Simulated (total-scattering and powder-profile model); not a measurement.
# Which structure has these distances?

The pair distribution function below belongs to a cubic compound of sodium and chlorine in the ratio 1 : 1. It was computed for X-rays, with data up to Q = 22 Å⁻¹. What is the structure, and how long is the edge of its cell?

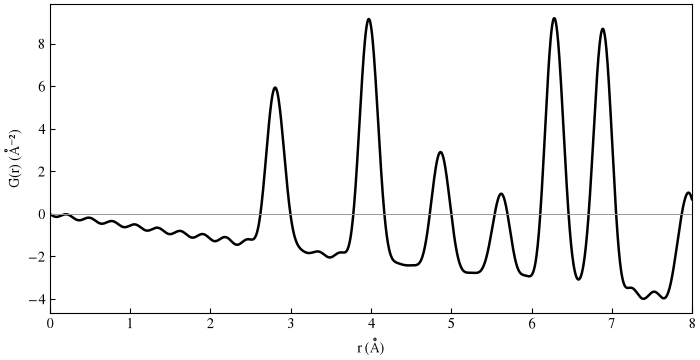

**Solution.** The first three peaks stand at 2.81 Å, 3.97 Å and 4.87 Å, in the ratio 1 : 1.41 : 1.73. For a compound AB the common cubic types give 1 : √2 : √3 (rock salt), 1 : 1.63 : 1.91 (zinc blende) and 1 : 1.15 : 1.63 (caesium chloride), so this is rock salt. The edge is a = 2r₁ = 5.62 Å; the structure of NaCl used for the curve has 5.620 Å.
